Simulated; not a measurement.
## Run report: Al, single-point calculation

- system: Al (slab, 13 atoms in the cell)
- method: DFT, PBE, plane waves, PAW, PAW set soft_1, Ueff = 40 eV on Al p, no spin polarisation

The structure derives from an entry of the Crystallography Open Database. Some settings of this run were made unusual or wrong on purpose. Figures and captions count atoms from 1; the log counts them from 0 in places.

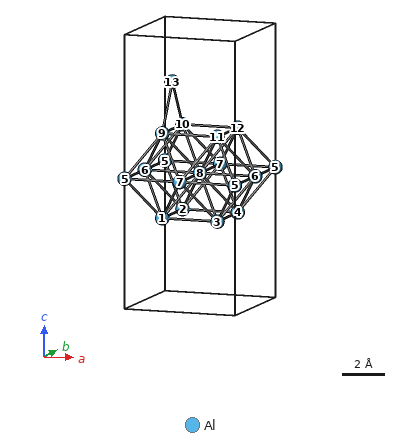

**Figure 1.** The input geometry (ball-and-stick view of the cell of the calculation, with the vacuum cut short, seen slightly off an axis; atoms are numbered from 1 in the order of the input). An atom can appear more than once, as a periodic image.

## Input file
```yaml
crystal:
  lattice:
    - [5.7135165838, 0.0, 0.0]
    - [0.0, 5.7135165838, 0.0]
    - [0.0, 0.0, 19.6746954281]
  atoms:
    - { symbol: Al, position: [0.25, 0.25, 0.2033068321] }
    - { symbol: Al, position: [0.25, 0.75, 0.2033068321] }
    - { symbol: Al, position: [0.75, 0.25, 0.2033068321] }
    - { symbol: Al, position: [0.75, 0.75, 0.2033068321] }
    - { symbol: Al, position: [0.0, 0.0, 0.3092728605] }
    - { symbol: Al, position: [0.0, 0.5, 0.3092728605] }
    - { symbol: Al, position: [0.5, 0.0, 0.3092728605] }
    - { symbol: Al, position: [0.5, 0.5, 0.3092728605] }
    - { symbol: Al, position: [0.25, 0.25, 0.4154928577] }
    - { symbol: Al, position: [0.25, 0.75, 0.4154928577] }
    - { symbol: Al, position: [0.75, 0.25, 0.4154928577] }
    - { symbol: Al, position: [0.75, 0.75, 0.4154928577] }
    - { symbol: Al, position: [0.25, 0.5, 0.5340881714] }
basis:
  ecutwfc: 420
kpoints:
  mp_grid: { grid: [5, 5, 1] }
hamiltonian:
  xc: pbe
  pseudopotentials: { kind: paw, paw: { folder: soft_1 } }
  hubbard: { sites: [{ species: Al, l: p, u_eff: 40.0 }] }
scf:
  occupations: { method: gaussian, width: 0.1 }
  max_iter: 75
output:
  forces: true
  eigenvalues: true
efield:
  axis: 3
  dipole_correction: true
  ramp_width: 0.04
```

Hardware: 4 threads of Arm Neoverse N1, 98 GiB of memory available, shared host.

Command:
```bash
dft run input.yaml --threads 4 --pin off --max-ram 12288MiB --backend cpu --events-out ev --progress --plain --runs-dir out
```

## The program's output
```
Al: projections on atomic orbitals take those of the free atom [Ne] 3s2 3p1, of charge +0.00 (hamiltonian.pseudopotentials.projection_atoms); the dataset's partial waves leave at most 3.3e-8 of an orbital's norm unspanned inside its sphere
Engine: dft, aarch64-unknown-linux-gnu
Pseudopotentials: kind: paw
Pseudopotential: Al, paw, valence charge 3, recommended cutoff 420 eV (normal), [file]
Functional definition: PBE
  parameter kappa = 0.804
  parameter beta = 0.06672455060314922
  exchange = pbe_x(kappa = kappa, mu = beta*pi^2/3)
  correlation = pbe_c(beta = beta)
Crystal: 13 atoms, lattice volume = 642.266 Å³
Basis set: ecut = 420 eV, 12653 PW (Γ), exchange–correlation on 80×80×270 points (8 copies of the dense FFT grid, shifted against one another)
Bands: 33, of which v1, the nominal top of the filled ones, is band 20 counted from 1 (19 counted from 0)
Symmetry: 4 space group operations
Space group: Pmm2 (ITA 25), of the structure as read, at distance tolerance 8.6e-5 Å
k-points: 9 of 25
Non-local potential: Al, projectors of the file, l = 0: 2, l = 1: 2, l = 2: 1
PAW form: soft (Blöchl's): semilocal exchange-correlation on the pseudo side does not see the compensation charge
PAW one-centre angular grid: Al, 110 points (default); XC on 64 Gauss nodes
Initial density: superposition of atomic densities (neutral atoms: chi_scale 0, normalization atom)
Initial wavefunctions: pseudopotential atomic-orbital guess
Functional: x = pbe(κ = 0.804, μ = 0.2195149727645171), c = pbe(β = 0.06672455060314922)
SCF iter   1: F=—  HF=-6757.880379 eV  |F-HF|=—  |Δ(HF+E_count)|=         —  Δρ=1.54e-2  dr2=4.74e1  ethr=3.10e-3  p=-0.000 e·Å  D=-2.04e-8 V/Å  ΔV_dip=0.00 eV  dr2_dipole=6.77e-2  V_vac-E_F(+/−)=-0.86/-0.86 eV  ⟨swp⟩=21.0  Hψ=4263  notcnv=0
efield: sawtooth ramp at fractional position 0.8487 (placed from the atoms, in the widest stretch of the axis that holds none; the zero of the levels goes with the place), width 0.0400; the density the first Hamiltonian is built on has a dipole p = -0.000 e·Å; the dipole correction subtracts the counter field D = -2.04e-8 V/Å, which shifts the + side's vacuum level by +0.00 eV against the − side's; the planar-averaged density in the ramp window peaks in size at 6.6e-7 e/Å³
preconditioner: auto → LDOS  [metal: Δε(μ)=0.022 eV  Ē_g=7.341 eV  σ=0.100 eV  W_gap=0.12  n_scr=66 (ndim 8)  ℏωp=9.0 eV  f_vac=0.446  D(μ)=15.36/eV (n_scr^D=92)  β→1.0]
SCF iter   2: F=—  HF=-6786.854705 eV  |F-HF|=—  |Δ(HF+E_count)|=    2.90e1  Δρ=1.16e-2  dr2=3.97e1  ethr=3.10e-3  p=0.094 e·Å  D=2.66e-2 V/Å  ΔV_dip=-0.52 eV  dr2_dipole=2.37e0  V_vac-E_F(+/−)=-0.18/0.38 eV  ⟨swp⟩=6.9  Hψ=1181  notcnv=0  defer=42
SCF iter   3: F=—  HF=-6785.878778 eV  |F-HF|=—  |Δ(HF+E_count)|=   9.76e-1  Δρ=5.72e-3  dr2=7.82e0  ethr=3.10e-3  p=0.235 e·Å  D=6.63e-2 V/Å  ΔV_dip=-1.31 eV  dr2_dipole=5.58e-2  V_vac-E_F(+/−)=0.52/1.83 eV  ⟨swp⟩=5.6  Hψ=757  notcnv=0  defer=40
SCF iter   4: F=—  HF=-6785.538536 eV  |F-HF|=—  |Δ(HF+E_count)|=   3.40e-1  Δρ=2.26e-3  dr2=5.75e-1  ethr=3.10e-3  p=0.354 e·Å  D=9.99e-2 V/Å  ΔV_dip=-1.96 eV  dr2_dipole=7.63e-3  V_vac-E_F(+/−)=0.65/2.59 eV  ⟨swp⟩=6.9  Hψ=680  notcnv=0  defer=39
SCF iter   5: F=—  HF=-6785.502892 eV  |F-HF|=—  |Δ(HF+E_count)|=   3.56e-2  Δρ=1.33e-3  dr2=9.04e-2  ethr=1.47e-3  p=0.292 e·Å  D=8.23e-2 V/Å  ΔV_dip=-1.62 eV  dr2_dipole=7.92e-3  V_vac-E_F(+/−)=1.08/2.68 eV  ⟨swp⟩=7.1  Hψ=628  notcnv=0  defer=33
SCF iter   6: F=—  HF=-6785.506456 eV  |F-HF|=—  |Δ(HF+E_count)|=   3.56e-3  Δρ=4.67e-4  dr2=1.54e-2  ethr=2.32e-4  p=0.216 e·Å  D=6.10e-2 V/Å  ΔV_dip=-1.20 eV  dr2_dipole=6.53e-3  V_vac-E_F(+/−)=1.60/2.80 eV  ⟨swp⟩=4.6  Hψ=729  notcnv=0  defer=31
SCF iter   7: F=—  HF=-6785.507906 eV  |F-HF|=—  |Δ(HF+E_count)|=   1.45e-3  Δρ=2.39e-4  dr2=2.76e-3  ethr=3.94e-5  p=0.218 e·Å  D=6.14e-2 V/Å  ΔV_dip=-1.21 eV  dr2_dipole=4.09e-3  V_vac-E_F(+/−)=1.55/2.75 eV  ⟨swp⟩=2.2  Hψ=458  notcnv=0  defer=30
SCF iter   8: F=—  HF=-6785.507793 eV  |F-HF|=—  |Δ(HF+E_count)|=   1.13e-4  Δρ=6.55e-5  dr2=4.40e-4  ethr=7.07e-6  p=0.206 e·Å  D=5.81e-2 V/Å  ΔV_dip=-1.14 eV  dr2_dipole=7.93e-4  V_vac-E_F(+/−)=1.57/2.71 eV  ⟨swp⟩=2.8  Hψ=532  notcnv=0  defer=30
SCF iter   9: F=—  HF=-6785.507752 eV  |F-HF|=—  |Δ(HF+E_count)|=   4.17e-5  Δρ=3.08e-5  dr2=1.17e-4  ethr=1.13e-6  p=0.199 e·Å  D=5.60e-2 V/Å  ΔV_dip=-1.10 eV  dr2_dipole=1.21e-4  V_vac-E_F(+/−)=1.60/2.70 eV  ⟨swp⟩=3.0  Hψ=443  notcnv=0  defer=30
SCF iter  10: F=—  HF=-6785.507764 eV  |F-HF|=—  |Δ(HF+E_count)|=   1.19e-5  Δρ=1.49e-5  dr2=9.59e-6  ethr=3.01e-7  p=0.192 e·Å  D=5.42e-2 V/Å  ΔV_dip=-1.07 eV  dr2_dipole=1.50e-6  V_vac-E_F(+/−)=1.63/2.70 eV  ⟨swp⟩=3.2  Hψ=415  notcnv=0  defer=30
SCF iter  11: F=—  HF=-6785.507760 eV  |F-HF|=—  |Δ(HF+E_count)|=   3.64e-6  Δρ=6.79e-6  dr2=8.41e-7  ethr=2.46e-8  p=0.191 e·Å  D=5.37e-2 V/Å  ΔV_dip=-1.06 eV  dr2_dipole=1.71e-8  V_vac-E_F(+/−)=1.64/2.70 eV  ⟨swp⟩=3.8  Hψ=610  notcnv=0  defer=30
SCF iter  12: F=—  HF=-6785.507760 eV  |F-HF|=—  |Δ(HF+E_count)|=   1.81e-7  Δρ=2.20e-6  dr2=1.32e-7  ethr=2.16e-9  p=0.191 e·Å  D=5.38e-2 V/Å  ΔV_dip=-1.06 eV  dr2_dipole=6.75e-8  V_vac-E_F(+/−)=1.64/2.70 eV  ⟨swp⟩=3.3  Hψ=543  notcnv=0  defer=30
SCF iter  13: F=-6785.507760 eV  HF=-6785.507760 eV  |F-HF|=1.89e-8  |Δ(HF+E_count)|=  8.54e-10  Δρ=6.54e-7  dr2=1.72e-8  ethr=2.56e-10  p=0.191 e·Å  D=5.37e-2 V/Å  ΔV_dip=-1.06 eV  dr2_dipole=8.68e-9  V_vac-E_F(+/−)=1.64/2.70 eV  ⟨swp⟩=32.6  Hψ=3375  notcnv=0
WARN: efield: at this solve's end the planar-averaged density reaches 4.25e-4 e/Å³ inside the ramp window [0.7979, 0.9395] (bound 1e-5 e/Å³); the window's nearer edge stands 5.19 Å from this solve's nearest atom along the axis. Its work functions, free energy, forces, stress, dipole, levels and responses can be off, and this figure does not tell by how much. The cell may have no vacuum along `efield.axis`. A short vacuum, a low `basis.ecutwfc` or `basis.ecutrho_ratio` and negative occupations (`scf.occupations.method`) can put density there. See the manual's quickstart, § The vacuum guard
SCF 1 converged in 13 iterations: F = -6785.507760 eV  dr2 = 1.72e-8
  greatest PAW one-centre occupation: 0.756 electrons in one spin orbital (limit 2), on the Al atom at site 11 (counted from 0), in its partial waves of l = 0
```

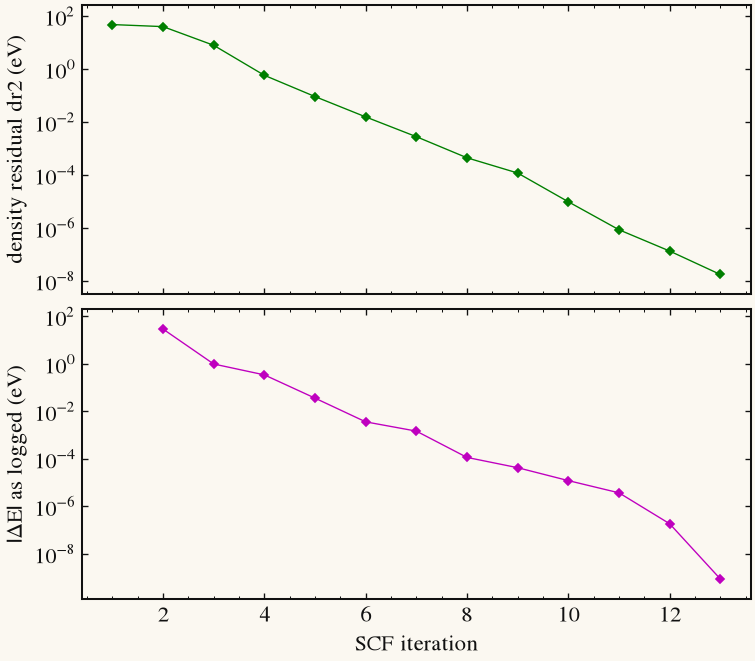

**Figure 2.** Convergence of the self-consistent field: density residual dr2 and size of the energy change against the SCF iteration. The residual falls at every step.

```
SCF converged after 13 iterations
Free energy (F): -6785.507760 eV
Harris-Foulkes:  -6785.507760 eV  (|F-HF|=1.89e-8)
Internal energy: -6785.445989 eV  (E = F + TS)
E sigma→0 (E₀):  -6785.476875 eV
Entropy (-TS):   -0.061771 eV (-4.752 meV/atom)
Fermi energy:    4.822857 eV
Dipole field:    D = 0.053675 V/Å  (p = 0.190513 e·Å, saw-weighted, corrected)
Work function:   Φ+ = 1.6428 eV (in doubt: plateau slope 3.7e-2 eV/Å)   Φ− = 2.7010 eV (in doubt: plateau slope 4.6e-2 eV/Å)
Levels:          The Fermi level and band energies are counted from a zero that moves with the ramp; work functions are not
Vacuum region:   at the solve's end the planar-averaged density reaches 4.25e-4 e/Å³ inside the ramp window [0.7979, 0.9395] (bound 1e-5 e/Å³)
--- Per-component energies (eV) ---
  E_band       = -73.521650
  E_kinetic    = 424.066767
  E_local      = -5380.265352  (includes V_loc(G=0)·N_el)
  E_nonlocal   = 166.735893
  E_hartree    = 2545.121996
  E_xc         = -474.906079
  E_vxc        = -354.823579  (∫ρ·V_xc dr)
  E_hubbard    = 31.441226  (on-site DFT+U / exact-exchange correction)
  E_vhub       = 30.720283  (the Hubbard potential's part of the band-sum identity)
  E_paw        = -6106.429878  (= ΣΔE_a)
  E_vpaw       = -51.941941  (= ΣTr[D̂ρ^β])
  E_aug_tail   = -0.000040  (compensation charges beyond the density's cutoff)
  E_efield     = 0.005113  (sawtooth field / dipole correction)
  E_vefield    = 1.742195  (∫n·V_field dr)
  E_ewald      = 2008.784365
  E_smearing   = -0.061771  (= −TS)
  E_closure    = -0.000000  (closes the sum)
  Σ components = -6785.507760   (vs F -6785.507760, Δ=0.00e0)
--- Forces (eV/Å), atoms counted from 1 ---
  atom   1  Al     0.00000000    -0.06244621    -5.96944325
  atom   2  Al     0.00000000     0.06244621    -5.96944325
  atom   3  Al     0.00000000    -0.13353860    -5.77229501
  atom   4  Al     0.00000000     0.13353860    -5.77229501
  atom   5  Al    -0.03608530     0.00000000    -0.18882959
  atom   6  Al     0.00563923     0.00000000    -0.34040757
  atom   7  Al     0.03608530     0.00000000    -0.18882959
  atom   8  Al    -0.00563923     0.00000000    -0.34040757
  atom   9  Al     0.00000000    -0.97509302     2.70771553
  atom  10  Al     0.00000000     0.97509302     2.70771553
  atom  11  Al     0.00000000    -0.01982855     5.62538359
  atom  12  Al     0.00000000     0.01982855     5.62538359
  atom  13  Al     0.00000000     0.00000000     7.87229584
  max |Σ_I F_I| component: 3.46e-3 eV/Å
--- Band table (eV; the first three rows and the last of 9) ---
  k-point 0: bands = ["-12.3243", "-7.0975", "-7.0159", "-6.9781", "-6.7897", "-6.7368", "-5.7827", "-5.3334", "-5.1991", "-4.1146", "-2.9120", "-2.8697", "-1.5642", "2.5449", "2.7066", "2.8737", "2.9805", "3.6740", "4.1799", "4.4728", "4.7543", "4.7731", "5.3239", "5.5045", "5.5937", "5.8480", "6.1101", "6.5152", "6.5344", "6.7610", "6.8840", "6.9043", "7.2735"]
  k-point 1: bands = ["-10.2349", "-6.9509", "-6.6684", "-6.4692", "-6.2645", "-6.0618", "-5.3565", "-5.1148", "-4.6878", "-3.9599", "-3.1304", "-2.5814", "-1.8521", "1.9723", "3.0920", "3.4810", "3.6935", "4.5386", "4.8546", "4.9318", "4.9420", "5.0214", "5.0966", "5.1900", "5.5763", "5.6197", "5.8188", "6.2371", "6.3778", "6.3982", "6.5261", "6.9891", "7.2853"]
  k-point 2: bands = ["-7.9436", "-7.0301", "-6.3159", "-6.0787", "-4.9436", "-4.9218", "-4.9187", "-4.5188", "-4.0484", "-3.7164", "-3.2487", "-2.7275", "-2.1764", "2.0588", "3.5064", "3.8991", "4.0693", "4.2668", "4.4067", "4.5179", "4.8416", "5.1273", "5.1297", "5.3075", "5.6121", "5.9541", "5.9952", "6.2737", "6.3543", "6.3973", "6.7656", "6.9678", "7.1247"]
  k-point 8: bands = ["-5.9204", "-5.2492", "-5.1239", "-4.9722", "-4.5893", "-4.4091", "-4.2742", "-3.8423", "-3.6027", "-3.3957", "-3.3017", "-2.9856", "-2.2463", "3.3684", "4.1321", "4.2973", "4.6088", "4.6607", "4.7246", "5.0454", "5.1345", "5.2418", "5.7254", "5.8410", "6.0589", "6.2750", "6.4954", "6.6595", "6.7655", "6.9802", "7.2982", "7.3975", "7.4368"]
Occupation matrices written to [file]
```

## Outcome

| quantity | value |
| --- | --- |
| outcome | converged |
| electrons treated | 39 |
| free energy | −6785.5078 eV |
| Fermi energy | 4.823 eV |
| gap on the k-point mesh | none (metallic) |
| largest force (length of the vector) | 7.872 eV/Å |
| wall time | 18 s (CPU time 71 s) |
| peak memory | 0.97 GiB |

## What went wrong

A setting was made wrong on purpose: an enormous or negative U (`hamiltonian.hubbard`). Such a U drives the occupations to unphysical values. The program still converged, but the numbers can't be taken as results for the intended system. Notes on the run: the density in the vacuum is higher than it should be, so vacuum levels may be off.
